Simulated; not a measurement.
**BrNO (P2_1/c): G0W0 against the exchange fraction of its start**

Wanted: the sensitivity of G0W0 for BrNO (P2_1/c) to the exact-exchange fraction.

Program: an electronic-structure code. Level of theory: G0W0 on a series of starts, plane waves, PAW. Results are calculated unless marked as measured.

## 1. The starting structure

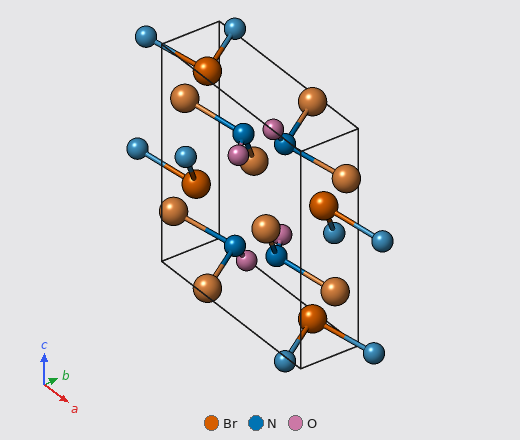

The starting structure, seen slightly off an axis (bromine orange, nitrogen blue, oxygen pink). Some periodic images of atoms are drawn too.

Coordinates:

```xyz
12
Lattice="6.4929 0.0000 0.0000 0.0000 6.2616 0.0000 -4.5099 0.0000 6.5524" Properties=species:S:1:pos:R:3 pbc="T T T"
Br    4.9787    4.0889    0.4541
Br   -0.7408    0.9581    2.8221
Br   -2.9957    2.1727    6.0983
Br    2.7237    5.3035    3.7303
N     3.1857    1.1024    2.4801
N     1.0522    4.2332    0.7961
N    -1.2027    5.1592    4.0723
N     0.9307    2.0284    5.7563
O     2.7082    2.0118    2.9451
O     1.5297    5.1426    0.3311
O    -0.7253    4.2498    3.6073
O     0.4532    1.1190    6.2213
```

The cell is the Materials Project's (PBE, PBE+U or r2SCAN) relaxed one; the ions were relaxed with PBE or PBE+U in the database cell.

## 2. Start PBE

Now the one-shot GW correction: screening in the RPA, then the self-energy of the levels asked for. This step takes PAW set soft_1 files.

This step: G0W0 on PBE, plane waves, PAW; PAW set soft_1.

input.yaml reads:

```yaml
crystal:
  lattice:
    - [6.492868, 0.0, 0.0]
    - [0.0, 6.261619, 0.0]
    - [-4.509926, 0.0, 6.5524]
  atoms:
    - { symbol: Br, position: [0.8149301451, 0.6530081721, 0.069303501] }
    - { symbol: Br, position: [0.1850698549, 0.1530081721, 0.430696499] }
    - { symbol: Br, position: [0.1850698549, 0.3469918279, 0.930696499] }
    - { symbol: Br, position: [0.8149301451, 0.8469918279, 0.569303501] }
    - { symbol: "N", position: [0.7535491535, 0.1760575919, 0.3784998518] }
    - { symbol: "N", position: [0.2464508465, 0.6760575919, 0.1215001482] }
    - { symbol: "N", position: [0.2464508465, 0.8239424081, 0.6215001482] }
    - { symbol: "N", position: [0.7535491535, 0.3239424081, 0.8784998518] }
    - { symbol: O, position: [0.7293037313, 0.3212916127, 0.4494705311] }
    - { symbol: O, position: [0.2706962687, 0.8212916127, 0.0505294689] }
    - { symbol: O, position: [0.2706962687, 0.6787083873, 0.5505294689] }
    - { symbol: O, position: [0.7293037313, 0.1787083873, 0.9494705311] }
kpoints:
  mp_grid: { grid: [2, 2, 2] }
hamiltonian:
  xc: pbe
  pseudopotentials: { kind: paw, paw: { folder: soft_1 } }
scf:
  occupations: { method: fixed }
gw:
  n_empty_bands: 1002
  ecut_chi: 140.0
  qp_bands: [v4, c4]
  qp_kpoints: band_edges
  screening: { model: contour_deformation }
```

The run is started by

```
> dft run input.yaml --threads 2 --pin off --max-ram 92160MiB --backend cuda --events-out ev --progress --plain --runs-dir out --devices 1 --max-vram 13GiB
```

Numbers of over 12 decimals in the logs are rounded to 6 here.

What it wrote:

```text
GPUs: using 1 of 1 available (devices: 1).
Engine: dft, x86_64-unknown-linux-gnu
Pseudopotentials: kind: paw
Pseudopotential: Br, paw, valence charge 7, recommended cutoff 420 eV (normal), soft_1/Br.paw
Pseudopotential: N, paw, valence charge 5, recommended cutoff 420 eV (normal), soft_1/N.paw
Pseudopotential: O, paw, valence charge 6, recommended cutoff 420 eV (normal), soft_1/O.paw
Functional definition: PBE
  parameter kappa = 0.804
  parameter beta = 0.066725
  exchange = pbe_x(kappa = kappa, mu = beta*pi^2/3)
  correlation = pbe_c(beta = beta)
device memory: the entry about to start is reckoned to put 2.8 GiB on a device that reports 55.9 GiB free (of which the cap on the GPU budget leaves the run 13.0 GiB)
GPU FFT provider: cuFFT
GPU libraries: cuBLAS 13.8.2, cuFFT 12.4.0, cuSOLVER 12.3.4
Crystal: 12 atoms, lattice volume = 266.393 Å³
Basis set: ecut = 420 eV, 5195 PW (Γ)
Bands: 48, of which v1, the nominal top of the filled ones, is band 36 counted from 1 (35 counted from 0)
Symmetry: 4 space group operations
Space group: P21/c (ITA 14), of the structure as read, at distance tolerance 6.4e-5 Å
k-points: 8
Non-local potential: Br, projectors of the file, l = 0: 2, l = 1: 2, l = 2: 2
Non-local potential: N, projectors of the file, l = 0: 2, l = 1: 2, l = 2: 1
Non-local potential: O, projectors of the file, l = 0: 2, l = 1: 2, l = 2: 1
PAW form: soft (Blöchl's): semilocal exchange-correlation on the pseudo side does not see the compensation charge
PAW one-centre angular grid: Br, 110 points (default); XC on 64 Gauss nodes
PAW one-centre angular grid: N, 110 points (default); XC on 64 Gauss nodes
PAW one-centre angular grid: O, 110 points (default); XC on 64 Gauss nodes
Initial density: superposition of atomic densities (chi_scale 0.1, normalization cell, long waves kept (reshape's long-wave potential 0.05 eV rms))
Initial wavefunctions: pseudopotential atomic-orbital guess
GPU buffer pool allocated for 109350 grid points (all kernels)
GPU transforms: local potential and band sums: pruned to the plane-wave sphere, on 45×45×54
Functional: x = pbe(κ = 0.804, μ = 0.219515), c = pbe(β = 0.066725)
SCF iter   1: F=—  HF=-14931.104363 eV  |F-HF|=—  |Δ(HF+E_count)|=         —  Δρ=6.62e-2  dr2=1.40e1  ethr=3.10e-3  ⟨swp⟩=4.0  Hψ=1405  notcnv=0  defer=32
preconditioner: auto → Resta (q_TF=auto, 2.194 Å⁻¹)  ε∞=3.9  [insulator: Δε(μ)=2.940 eV  Ē_g=10.626 eV  n_scr=44 (ndim 8)  ℏωp=18.2 eV  f_vac=0.053  ε∞_Penn≈3.9]
SCF iter   2: F=—  HF=-14928.366473 eV  |F-HF|=—  |Δ(HF+E_count)|=    2.74e0  Δρ=4.33e-2  dr2=2.83e0  ethr=3.10e-3  ⟨swp⟩=3.0  Hψ=773  notcnv=0  defer=79
SCF iter   3: F=—  HF=-14927.997267 eV  |F-HF|=—  |Δ(HF+E_count)|=   3.69e-1  Δρ=1.83e-2  dr2=9.93e-1  ethr=3.10e-3  ⟨swp⟩=2.0  Hψ=800  notcnv=0  defer=32
SCF iter   4: F=—  HF=-14927.848598 eV  |F-HF|=—  |Δ(HF+E_count)|=   1.49e-1  Δρ=7.13e-3  dr2=1.31e-1  ethr=1.38e-3  ⟨swp⟩=2.0  Hψ=494  notcnv=0  defer=80
SCF iter   5: F=—  HF=-14927.833723 eV  |F-HF|=—  |Δ(HF+E_count)|=   1.49e-2  Δρ=2.53e-3  dr2=1.77e-2  ethr=1.82e-4  ⟨swp⟩=2.9  Hψ=732  notcnv=0  defer=80
SCF iter   6: F=—  HF=-14927.836415 eV  |F-HF|=—  |Δ(HF+E_count)|=   2.69e-3  Δρ=9.26e-4  dr2=4.74e-3  ethr=2.46e-5  ⟨swp⟩=3.0  Hψ=601  notcnv=0  defer=80
SCF iter   7: F=—  HF=-14927.836791 eV  |F-HF|=—  |Δ(HF+E_count)|=   3.77e-4  Δρ=1.82e-4  dr2=1.16e-4  ethr=6.58e-6  ⟨swp⟩=2.9  Hψ=532  notcnv=0  defer=80
SCF iter   8: F=—  HF=-14927.836935 eV  |F-HF|=—  |Δ(HF+E_count)|=   1.44e-4  Δρ=5.48e-5  dr2=1.02e-5  ethr=1.61e-7  ⟨swp⟩=2.0  Hψ=569  notcnv=0  defer=32
SCF iter   9: F=—  HF=-14927.836949 eV  |F-HF|=—  |Δ(HF+E_count)|=   1.33e-5  Δρ=1.08e-5  dr2=3.98e-7  ethr=1.42e-8  ⟨swp⟩=2.0  Hψ=608  notcnv=0  defer=32
SCF iter  10: F=-14927.836949 eV  HF=-14927.836949 eV  |F-HF|=8.58e-9  |Δ(HF+E_count)|=   4.39e-7  Δρ=1.90e-6  dr2=1.05e-8  ethr=1.39e-10  ⟨swp⟩=12.5  Hψ=1497  notcnv=0
SCF 1 converged in 10 iterations: F = -14927.836949 eV  dr2 = 1.05e-8
[...]
device memory: the entry about to start is reckoned to put 3.4 GiB on a device that reports 53.9 GiB free (of which the cap on the GPU budget leaves the run 13.0 GiB)
NSCF: frozen V_eff on 8 k-points
[...]
device memory: the entry about to start is reckoned to put 6.2 GiB on a device that reports 52.3 GiB free (of which the cap on the GPU budget leaves the run 13.0 GiB)
NSCF: frozen V_eff on 8 k-points
G₀W₀ screening: q 1/8
[... further progress lines ...]
device memory: the entry about to start is reckoned to put 1.1 GiB on a device that reports 51.9 GiB free (of which the cap on the GPU budget leaves the run 13.0 GiB)
NSCF: frozen V_eff on 1 k-points
device memory: the entry about to start is reckoned to put 1.1 GiB on a device that reports 51.9 GiB free (of which the cap on the GPU budget leaves the run 13.0 GiB)
NSCF: frozen V_eff on 1 k-points
SCF converged after 10 iterations
Free energy (F): -14927.836949 eV
Harris-Foulkes:  -14927.836949 eV  (|F-HF|=8.58e-9)
Internal energy: -14927.836949 eV  (E = F + TS)
E sigma→0 (E₀):  -14927.836949 eV
Fermi energy:    0.675154 eV
--- Per-component energies (eV) ---
  E_band       = -554.313820
  E_kinetic    = 1666.725245
  E_local      = -4370.862645  (includes V_loc(G=0)·N_el)
  E_nonlocal   = 565.818878
  E_hartree    = 1461.682112
  E_xc         = -1288.091696
  E_vxc        = -1069.667347  (∫ρ·V_xc dr)
  E_paw        = -10412.382175  (= ΣΔE_a)
  E_vpaw       = -269.697580  (= ΣTr[D̂ρ^β])
  E_aug_tail   = 0.005967  (compensation charges beyond the density's cutoff)
  E_ewald      = -2550.732635
  E_smearing   = -0.000000  (= −TS)
  E_closure    = -0.000000  (closes the sum)
  Σ components = -14927.836949   (vs F -14927.836949, Δ=0.00e0)
--- Band table (eV; the first three rows and the last of 8) ---
  k-point 0: bands = [... 32 lower, 0.2478, 0.4264, 0.4920, 0.6752, 2.1548, 2.3646, 2.5353, 2.6121, ... 8 higher]
  k-point 1: bands = [... 32 lower, 0.3136, 0.3136, 0.5938, 0.5938, 2.2528, 2.2528, 2.7212, 2.7212, ... 8 higher]
  k-point 2: bands = [... 32 lower, 0.3153, 0.3153, 0.6384, 0.6384, 2.3129, 2.3129, 2.5673, 2.5673, ... 8 higher]
  k-point 7: bands = [... 32 lower, 0.1547, 0.1547, 0.4160, 0.4160, 2.2338, 2.2338, 2.7673, 2.7673, ... 8 higher]
--- G₀W₀: contour deformation, 7 samples at zero and on the imaginary axis and 1 off it, 8 q-points, 1002 empty bands' worth ---
  eigenvalues of the whole cell's RPA ε∞ on this k-mesh (on a slab, of 1 + 4πα/V) = 3.1244, 4.1710, 4.7753; static W/v taken at q = 0 is 0.248342
  gw.qp_kpoints: band_edges: 8 of 8 stored k-points solved, in 1 pass; an edge of the gap read off the rows below is read off those points alone
  `?` marks the rows in doubt; gw_qp.tsv's column doubts and the gw_qp event give each row's grounds
    ik  band        ε_KS         Σx   Σc(E_QP)       V_xc       Z   E_QP_lin       E_QP  E_QP is
     0    33      0.2478   -19.7487     2.5558   -16.3963  0.6568    -0.5971    -0.5489  root
     0    34      0.4264   -19.6439     3.0282   -15.6800  0.6609    -0.5830    -0.5093  root
     0    35      0.4920   -19.7010     2.3053   -16.6083  0.6612    -0.3395    -0.2954  root
     0    36      0.6752   -19.8244     2.4697   -16.5262  0.6671    -0.2006    -0.1533  root
     0    37      2.1548   -12.4219    -4.5941   -17.9792  0.6249     3.1957     3.1181  root
     0    38      2.3646   -12.1386    -4.6242   -17.6627  0.6231     3.3320     3.2646  root
     0    39      2.5353   -13.0744    -4.9100   -18.9075  0.5998     3.5575     3.4584  root ?
     0    40      2.6121   -12.5979    -4.4758   -17.9881  0.6248     3.5969     3.5266  root
     1    33      0.3136   -19.7479     2.5971   -16.3240  0.6587    -0.5642    -0.5131  root
     1    34      0.3136   -19.7479     2.5971   -16.3240  0.6587    -0.5642    -0.5131  root
     1    35      0.5938   -19.6620     2.4597   -16.3724  0.6661    -0.2848    -0.2362  root
     1    36      0.5938   -19.6620     2.4597   -16.3724  0.6661    -0.2848    -0.2362  root
     1    37      2.2528   -12.4208    -4.5633   -17.9126  0.6238     3.2546     3.1814  root
     1    38      2.2528   -12.4208    -4.5633   -17.9126  0.6238     3.2546     3.1814  root
     1    39      2.7212   -13.0178    -4.8033   -18.7210  0.6044     3.7144     3.6210  root
[...]
7    36      0.4160   -19.5835     2.5203   -16.2522  0.6594    -0.4455    -0.3950  root
     7    37      2.2338   -12.7027    -4.7702   -18.4344  0.6136     3.2814     3.1954  root
     7    38      2.2338   -12.7027    -4.7702   -18.4344  0.6136     3.2814     3.1954  root
     7    39      2.7673   -12.7408    -4.8135   -18.4133  0.6021     3.7118     3.6263  root
     7    40      2.7673   -12.7408    -4.8135   -18.4133  0.6021     3.7118     3.6263  root
```

The job ended after 29 s (1 × NVIDIA H100 80GB HBM3 (shared by 6 runs) with 2 threads of AMD EPYC 7R13 (Zen 3), shared host; peak memory 3.1 GiB; 49 s of CPU time).

Numbers from this step:

```yaml
bands_summed: 1038
rpa_eps_infinity_on_this_mesh_eigenvalues: 3.124, 4.171, 4.775
plane_waves_in_the_screening_matrix: 993
q_points_in_the_mesh: 8
g0w0_gap_on_the_mesh: 3.271 eV
k_of_the_valence_top: 0, 0, 0
k_of_the_conduction_bottom: 0, 0, 0
starting_gap_on_the_mesh: 1.480 eV
z_at_the_valence_top: 0.6671
z_at_the_conduction_bottom: 0.6249
least_direct_g0w0_gap_on_the_computed_points: 3.271 eV
```

The gap on the mesh goes from 1.48 eV to 3.27 eV, a correction of +1.79 eV. Between the two edge states, bare exchange in place of the xc potential would open the gap by 8.86 eV, and correlation takes back 7.06 eV.

## 3. Start PBE with 35 % screened exact exchange

The share of exact exchange in the start is moved, to follow start and result together. These starts are built on PBE, whatever the semilocal base run was.

This step: G0W0 on PBE with a share 0.35 of screened exact exchange (omega 0.2078 1/A), plane waves, PAW; PAW set soft_1.

input.yaml, as its differences from that of step 2:

```diff
@@ -21,3 +21,6 @@
 hamiltonian:
-  xc: pbe
+  xc:
+    exchange: pbe
+    correlation: pbe
+    exx: { coeff: 0.35, omega: 0.2078 }
   pseudopotentials: { kind: paw, paw: { folder: soft_1 } }
```

What it wrote:

```text
GPUs: using 1 of 1 available (devices: 1).
[...]
davidson cushion auto → on  (no smearing: the cushion is to keep the highest requested band from converging to the state above it; pin scf.eigensolver.cushion to override)
[...]
GPU FFT provider: cuFFT
GPU libraries: cuBLAS 13.8.2, cuFFT 12.4.0, cuSOLVER 12.3.4
Crystal: 12 atoms, lattice volume = 266.393 Å³
Basis set: ecut = 420 eV, 5195 PW (Γ)
Bands: 48, of which v1, the nominal top of the filled ones, is band 36 counted from 1 (35 counted from 0)
Symmetry: 4 space group operations
[...]
k-points: 8
[...]
GPU buffer pool allocated for 109350 grid points (all kernels)
[...]
SCF iter   1: F=—  HF=-14930.843895 eV  |F-HF|=—  |Δ(HF+E_count)|=         —  Δρ=6.53e-2  dr2=1.34e1  ethr=1.00e-1  ⟨swp⟩=6.0  Hψ=1174  notcnv=0
[...]
0    33     -0.6720   -19.5091     1.7630   -17.3377  0.7562    -1.0840    -1.0804  root
     0    34     -0.6356   -19.6665     2.2510   -16.9431  0.7566    -1.1137    -1.1080  root
     0    35     -0.4289   -19.6556     1.7896   -17.4233  0.7601    -0.8758    -0.8716  root
     0    36     -0.2688   -19.8066     1.8721   -17.4919  0.7617    -0.7156    -0.7114  root
     0    37      2.6982   -11.7092    -3.9340   -16.4044  0.7284     3.4748     3.4593  root
     0    38      2.9622   -11.3119    -4.0488   -16.0387  0.7252     3.6535     3.6402  root
     0    39      3.1149   -11.9880    -3.7665   -16.5010  0.7307     3.8760     3.8615  root
     0    40      3.1815   -12.3053    -4.2663   -17.3100  0.7097     3.9377     3.9199  root
[...]
7    37      2.8283   -11.8457    -4.1255   -16.7227  0.7192     3.5965     3.5797  root
     7    38      2.8283   -11.8457    -4.1255   -16.7227  0.7192     3.5965     3.5797  root
     7    39      3.4064   -11.9879    -4.0988   -16.7806  0.7144     4.1159     4.1002  root
     7    40      3.4064   -11.9879    -4.0988   -16.7806  0.7144     4.1159     4.1002  root
[key lines of the parts left out:]
Free energy (F): -14932.753311 eV
Fermi energy:    -0.268803 eV
```

Run time: 2.5 min. Hardware: 1 × NVIDIA H100 80GB HBM3 (shared by 6 runs) with 2 threads; peak memory 3.3 GiB; 2.8 min of CPU time.

Numbers from this step:

```yaml
bands_summed: 1038
rpa_eps_infinity_on_this_mesh_eigenvalues: 2.320, 3.150, 3.314
plane_waves_in_the_screening_matrix: 993
q_points_in_the_mesh: 8
g0w0_gap_on_the_mesh: 4.171 eV
k_of_the_valence_top: 0, 0, 0
k_of_the_conduction_bottom: 0, 0, 0
starting_gap_on_the_mesh: 2.967 eV
z_at_the_valence_top: 0.7617
z_at_the_conduction_bottom: 0.7284
least_direct_g0w0_gap_on_the_computed_points: 4.171 eV
```

Against the run with 2×2×2 mesh, 1002 empty bands, screening to 140 eV, PAW set soft_1 files on PBE, the gap moves by +0.90 eV, while the start moved by +1.49 eV.

## 4. Start PBE with 40 % screened exact exchange

This step: G0W0 on PBE with a share 0.4 of screened exact exchange (omega 0.2078 1/A), plane waves, PAW; PAW set soft_1.

input.yaml, as its differences from that of step 3:

```diff
@@ -24,3 +24,3 @@
     correlation: pbe
-    exx: { coeff: 0.35, omega: 0.2078 }
+    exx: { coeff: 0.4, omega: 0.2078 }
   pseudopotentials: { kind: paw, paw: { folder: soft_1 } }
```

What it wrote:

```text
GPUs: using 1 of 1 available (devices: 1).
[...]
GPU FFT provider: cuFFT
GPU libraries: cuBLAS 13.8.2, cuFFT 12.4.0, cuSOLVER 12.3.4
Crystal: 12 atoms, lattice volume = 266.393 Å³
Basis set: ecut = 420 eV, 5195 PW (Γ)
Bands: 48, of which v1, the nominal top of the filled ones, is band 36 counted from 1 (35 counted from 0)
Symmetry: 4 space group operations
[...]
k-points: 8
[...]
0    39      3.1973   -11.9015    -3.6926   -16.2910  0.7416     3.9054     3.8941  root
     0    40      3.2904   -12.2011    -4.1891   -17.0629  0.7211     3.9762     3.9630  root
[...]
7    37      2.9290   -11.7344    -4.0453   -16.4682  0.7303     3.6300     3.6174  root
     7    38      2.9290   -11.7344    -4.0453   -16.4682  0.7303     3.6300     3.6174  root
     7    39      3.5070   -11.8930    -4.0065   -16.5384  0.7264     4.1576     4.1458  root
     7    40      3.5070   -11.8930    -4.0065   -16.5384  0.7264     4.1576     4.1458  root
[key lines of the parts left out:]
Free energy (F): -14933.579153 eV
Fermi energy:    -0.410621 eV
```

The job ended after 2.4 min (1 × NVIDIA H100 80GB HBM3 (shared by 6 runs) with 2 threads; peak memory 3.3 GiB).

Numbers from this step:

- bands summed: 1038
- RPA ε∞ on this mesh (eigenvalues): 2.262, 3.064, 3.190
- plane waves in the screening matrix: 993
- G0W0 gap on the mesh: 4.258 eV
- k of the valence top: 0, 0, 0
- k of the conduction bottom: 0, 0, 0
- starting gap on the mesh: 3.198 eV
- least direct G0W0 gap on the computed points: 4.258 eV

Against the run with 2×2×2 mesh, 1002 empty bands, screening to 140 eV, PAW set soft_1 files on PBE with 35 % screened exact exchange, the gap moves by +0.09 eV, while the start moved by +0.23 eV.

## 5. Start PBE with 50 % screened exact exchange

This step: G0W0 on PBE with a share 0.5 of screened exact exchange (omega 0.2078 1/A), plane waves, PAW; PAW set soft_1.

input.yaml, as its differences from that of step 4:

```diff
@@ -24,3 +24,3 @@
     correlation: pbe
-    exx: { coeff: 0.4, omega: 0.2078 }
+    exx: { coeff: 0.5, omega: 0.2078 }
   pseudopotentials: { kind: paw, paw: { folder: soft_1 } }
```

What it wrote:

```text
GPUs: using 1 of 1 available (devices: 1).
[...]
GPU FFT provider: cuFFT
GPU libraries: cuBLAS 13.8.2, cuFFT 12.4.0, cuSOLVER 12.3.4
Crystal: 12 atoms, lattice volume = 266.393 Å³
Basis set: ecut = 420 eV, 5195 PW (Γ)
Bands: 48, of which v1, the nominal top of the filled ones, is band 36 counted from 1 (35 counted from 0)
Symmetry: 4 space group operations
[...]
k-points: 8
[...]
0    39      3.3703   -11.7266    -3.5577   -15.8684  0.7613     3.9608     3.9544  root
     0    40      3.5188   -11.9981    -4.0391   -16.5590  0.7418     4.0469     4.0405  root
[...]
7    37      3.1394   -11.5197    -3.8892   -15.9559  0.7509     3.6928     3.6864  root
     7    38      3.1394   -11.5197    -3.8892   -15.9559  0.7509     3.6928     3.6864  root
     7    39      3.7132   -11.7164    -3.8278   -16.0598  0.7484     4.2348     4.2288  root
     7    40      3.7132   -11.7164    -3.8278   -16.0598  0.7484     4.2348     4.2288  root
[key lines of the parts left out:]
Free energy (F): -14935.319535 eV
Fermi energy:    -0.699171 eV
```

Wall time 2.5 min (1 × NVIDIA H100 80GB HBM3 (shared by 6 runs) with 2 threads); peak memory 3.3 GiB; 2.9 min of CPU time.

This step gave:

```
bands summed                                 : 1038
RPA ε∞ on this mesh (eigenvalues)            : 2.166, 2.914, 2.975
plane waves in the screening matrix          : 993
G0W0 gap on the mesh                         : 4.414 eV
k of the valence top                         : 0, 0, 0
k of the conduction bottom                   : 0, 0, 0
starting gap on the mesh                     : 3.674 eV
least direct G0W0 gap on the computed points : 4.414 eV
```

Against the run with 2×2×2 mesh, 1002 empty bands, screening to 140 eV, PAW set soft_1 files on PBE with 40 % screened exact exchange, the gap moves by +0.16 eV, while the start moved by +0.48 eV.

(Continued in part 2 of 2.)

[Paths, hosts, dates, memory and timing lines, banners, echoed tables and standing remarks are left out of the program output.]

[Logs are printed without paths, hosts, clocks, repeated set-up lines and the standing remarks that a program may print on its own settings, such as how far it seeks lower states.]

[Runs of the session that timed out or met a known fault of the program may be left out.]

[Cells called generated may have been cut or substituted from an entry of the Crystallography Open Database or the Materials Project.]

[Hosts, paths, dates, database ids (printed as entryN), source tags and the programs' standing remarks are cut or masked in the printed files.]
